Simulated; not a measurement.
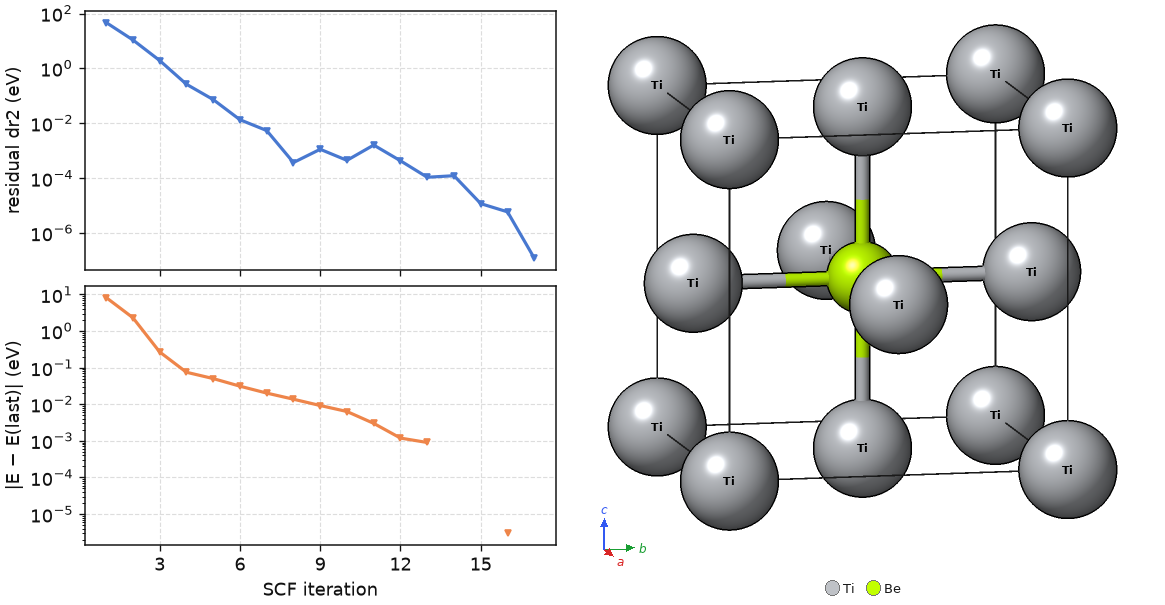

Beside the plot: the structure in its conventional cell.

The plot shows the SCF iterations of a calculation: density residual dr2, distance of the Harris–Foulkes energy from its last value. Energy differences below 3 × 10⁻⁶ eV aren't drawn. dr2 is the charge part; the magnetisation has a residual of its own.

The run: Ti$_{4}$Be (Pm-3m, 10 atoms in the cell), by DFT PBE, scalar-relativistic, plane waves, PAW; cutoff 420 eV, 6×6×4 k-mesh, Gaussian smearing of 0.2 eV, collinear spins.

Q: How did this run end?

A: It was still iterating, at step 17, when the time limit ended it. The residual goes from 50 at the first step to 1.2 × 10⁻⁷ at the last. The program keeps the magnetisation out of the quasi-Newton mixer until iteration 9 and then restarts the mixer with it.

Time and hardware: the PBE single point behind this (10 atoms in its input) was stopped at its time limit after 2 min of wall time on one thread of Intel Xeon at 2.5 GHz (Skylake/Cascade Lake), with a peak memory of 0.77 GiB. The host was shared, and the program was a development build.
